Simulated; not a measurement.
# ENDOR lines computed for O₂⁻ on an F site in RbMgF₃

These are the nuclear frequencies |ν ± A/2| of O₂⁻ on an F site in RbMgF₃ at 332.5 mT, with hyperfine couplings A from density-functional theory. Each nucleus has the field along its three principal axes in turn. A dotted line marks the bare Larmor frequency where the scale includes it. Not all nuclei near the centre are drawn. The functional is PBE. Atoms that lie as near to a neighbouring centre as to this one are left out.

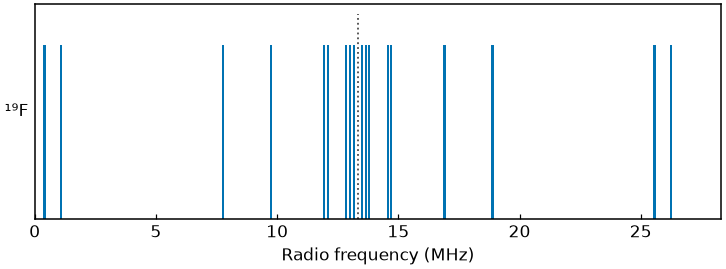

For ¹⁹F the nuclear Larmor frequency at this field is 13.33 MHz. The most strongly coupled one drawn (25.9 MHz along its principal axis of largest coupling) gives lines at 0.39 and 26.26 MHz, which lie on both sides of the Larmor frequency and differ by the coupling.

Measured cost of this study's runs, whether or not they are used above (Rb4Mg4O2F11, 21 atoms), on shared hosts:

| program | run | level | k-mesh | cutoff | hardware | wall time |
| --- | --- | --- | --- | --- | --- | --- |
| unnamed code | relaxation of atoms and fields at the nuclei | PBE, spin-polarised | 2×2×2 | 420 eV | 4 threads of Intel Xeon Platinum 8375C at 2.90GHz (Ice Lake) | 35 s |
| unnamed code | SCF and fields at the nuclei | PBE, spin-polarised | 2×2×2 | 420 eV | 4 threads of Intel Xeon Platinum 8375C at 2.90GHz (Ice Lake) | 9.8 s |
| unnamed code | SCF and fields at the nuclei | LDA, spin-polarised | 2×2×2 | 420 eV | 4 threads of Intel Xeon Platinum 8375C at 2.90GHz (Ice Lake) | 7.1 s |
| unnamed code | SCF and fields at the nuclei | PBE0, spin-polarised | 2×2×2 | 420 eV | 4 threads of Intel Xeon Platinum 8375C at 2.90GHz (Ice Lake) | 2.1 min |
